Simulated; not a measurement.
# Run report: C2H2NSi (charge −1), single-point calculation

- system: C2H2NSi, charge −1
- method: RKS PBE0-D4/def2-TZVPPD

The geometry comes from this level: PBE0-D4/def2-TZVPD.

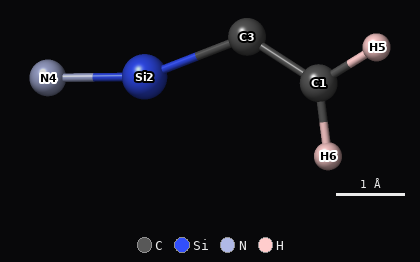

The input geometry (ball-and-stick view, seen at an oblique angle; atoms are numbered from 1 in the order of the input). Bond lengths as drawn: C–C 1.34 Å, C–H 1.10 Å, C–Si 1.79 Å and N–Si 1.58 Å.

The input
```yaml
crystal:
  periodic: [false, false, false]
  atoms:
    - {symbol: C, position_ang: [-0.794061, 0.835823, 0.275717]}
    - {symbol: Si, position_ang: [1.520286, 0.333060, -1.279973]}
    - {symbol: C, position_ang: [0.528957, 0.691738, 0.168086]}
    - {symbol: N, position_ang: [2.768154, 0.046707, -2.201880]}
    - {symbol: H, position_ang: [-1.240903, 1.057237, 1.254318]}
    - {symbol: H, position_ang: [-1.535480, 0.758156, -0.527987]}
basis:
  gaussian: {orbitals: "def2-TZVPPD.json"}
total_charge: -1
hamiltonian: {xc: pbe0, dispersion: d4}
output: {orbitals: {seedname: orbitals}}
```

Machine: 2 threads of Intel Xeon, 11 GiB of memory available, shared host.

Run as:
```bash
dft run in.yaml --threads 2 --pin off --events-out ev --progress --plain --max-ram 4352MiB
```

Log
```
Functional definition: PBE0
  name "PBE0"
  cite "Adamo & Barone, J. Chem. Phys. 110, 6158 (1999) doi:10.1063/1.478522"
  cite "Perdew, Burke & Ernzerhof, Phys. Rev. Lett. 77, 3865 (1996) doi:10.1103/PhysRevLett.77.3865"
  parent pbe
  parameter a = 0.25
  parameter kappa = 0.804
  parameter beta = 0.06672455060314922
  exchange = (1 - a)*pbe_x(kappa = kappa, mu = beta*pi^2/3) + a*exact_x
  correlation = pbe_c(beta = beta)
967 factors; their error is unknown
mean field evaluation 1: about -11455.9666 eV, gradient 6.0e1 eV
mean field evaluation 2: about -11391.3802 eV, gradient 1.4e2 eV
mean field evaluation 4: about -11464.1171 eV, gradient 1.2e1 eV
mean field evaluation 8: about -11464.5255 eV, gradient 1.1e-1 eV
mean field evaluation 16: about -11464.5467 eV, gradient 5.0e-4 eV
mean field -11464.54667066 eV, -421.3143191980 hartree, gradient 8.0e-5 eV, S^2 0.000000; 0 other end points of the search recorded, 0 dependent functions left out
reference -11464.54670281 eV, -421.3143203796 hartree; 18, 18 occupied and 175, 175 virtual orbitals, 967 factors
Total energy: -11464.66826253 eV, -421.3187876167 hartree
```

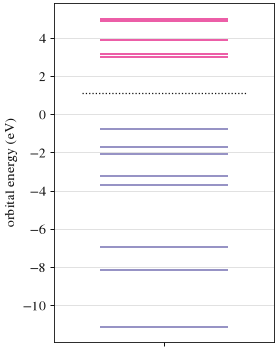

Orbital energies near the frontier; the dotted line parts filled from empty levels, and levels within 0.02 eV of each other stand side by side. Highest filled −0.79 eV, lowest empty 3.00 eV, 3.79 eV apart.

Summary

```tsv
quantity	value
outcome	converged
total energy	−11464.6683 eV
mean-field energy	−11464.5467 eV
dispersion energy	−0.1216 eV
SCF solution under orbital rotations	stable
HOMO	−0.79 eV
LUMO	3.00 eV
wall time	2 s (CPU time 3.8 s)
peak memory	0.38 GiB
```
